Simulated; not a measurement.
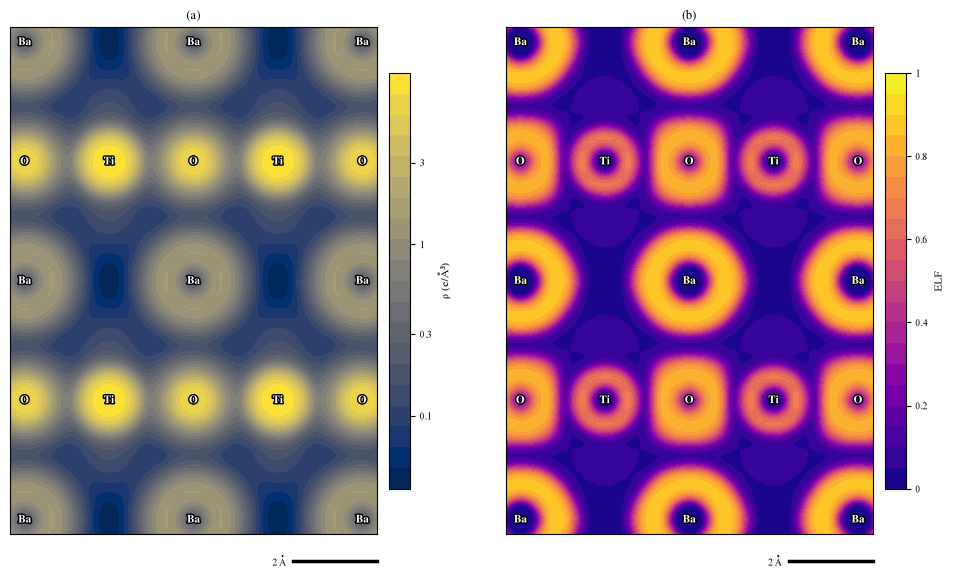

BaTiO$_{3}$. (a) valence pseudo-density; (b) electron localisation function on the (110) plane of the conventional cell.

Space group Pm-3m; computed pressure about −9 GPa in this cell.

Computed with Kohn-Sham DFT of a periodic cell, LDA, built-in PAW.

In a PAW calculation such maps are meaningful between the atoms, not at the nuclei.

```
CELL_PARAMETERS angstrom
4.00600 0.00000 0.00000
0.00000 4.00600 0.00000
0.00000 0.00000 4.00600
ATOMIC_POSITIONS crystal
Ba 0.50000 0.50000 0.50000
Ti 0.00000 0.00000 0.00000
O 0.00000 0.00000 0.50000
O 0.00000 0.50000 0.00000
O 0.50000 0.00000 0.00000
```

**Interpret the plot.**

The section cuts through Ba, Ti and O sites.
Ti–O (2.00 Å): ρ at the midpoint is about 0.63 e/Å³; the ELF peaks at about 0.80 in the valence shell of O, 0.6 Å from its nucleus, and is about 0.20 at the midpoint; no localised pair shows between them.
Ba–O (2.83 Å): ρ at the midpoint is about 0.2 e/Å³; the ELF is about 0.10 at the midpoint (a largely ionic contact).
Between the atoms the lowest density in this plane is 0.04 e/Å³.
The features right at Ba and Ti lie inside the PAW spheres, where the map follows smoothed inner orbitals and isn't to be read closely.

Time and hardware: the LDA band structure behind this (5 atoms in its input) took 2.8 s of wall time on 2 threads of Arm Neoverse V2, with a peak memory of 0.36 GiB. Launch command: `dft run input.yaml --threads 2 --pin off --max-ram 5632MiB --backend cpu --events-out ev --progress --plain --runs-dir out`. The host was shared, and the program was a development build.
